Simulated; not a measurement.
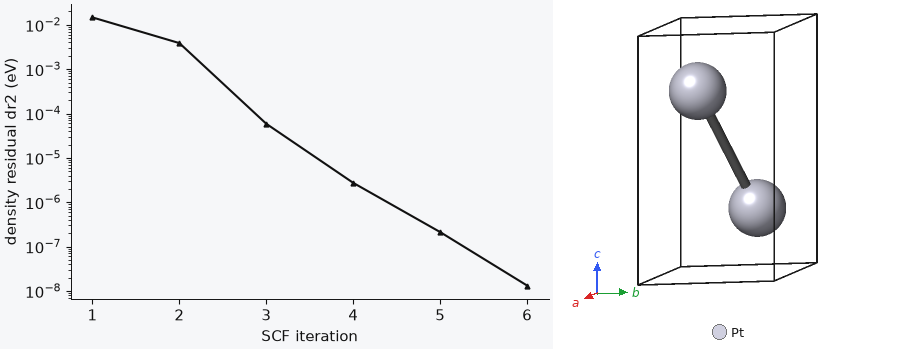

Beside the plot: the structure in its conventional cell.

The plot shows the SCF iterations of a calculation: density residual dr2. The starting density is a sum of atomic densities corrected by a trained network.

Pt (2 atoms in the cell), run with an electronic-structure code.

```
crystal:
  lattice:
    - [2.7606656158, 0.0, 0.0]
    - [-1.3803328079, 2.3908065546, 0.0]
    - [0.0, 0.0, 4.98381936]
  atoms:
    - { symbol: Pt, position: [0.6666666667, 0.3333333333, 0.75] }
    - { symbol: Pt, position: [0.3333333333, 0.6666666667, 0.25] }
basis:
  ecutwfc: 420
kpoints:
  mp_grid: { grid: [18, 18, 10] }
hamiltonian:
  xc: pbesol
scf:
  occupations: { method: methfessel_paxton, width: 1.0 }
  max_iter: 50
output:
  forces: true
  eigenvalues: true
  stress: true
```

Command:
```bash
dft run input.yaml --threads 1 --pin off --max-ram 2560MiB --backend cpu --events-out ev --progress --plain --runs-dir out
```

Did the calculation converge?

Converged, in 6 iterations. The residual falls at every step.

Is anything amiss with this input?

The input holds a fault (a smearing of electronvolts). The SCF closed all the same, which doesn't make the results meaningful for the real system.

The run behind this (2 atoms in its input) took 12 s of wall time on one thread of Intel Xeon at 2.5 GHz (Skylake/Cascade Lake), with a peak memory of 0.41 GiB. The host was shared with other jobs. The program was a development build.
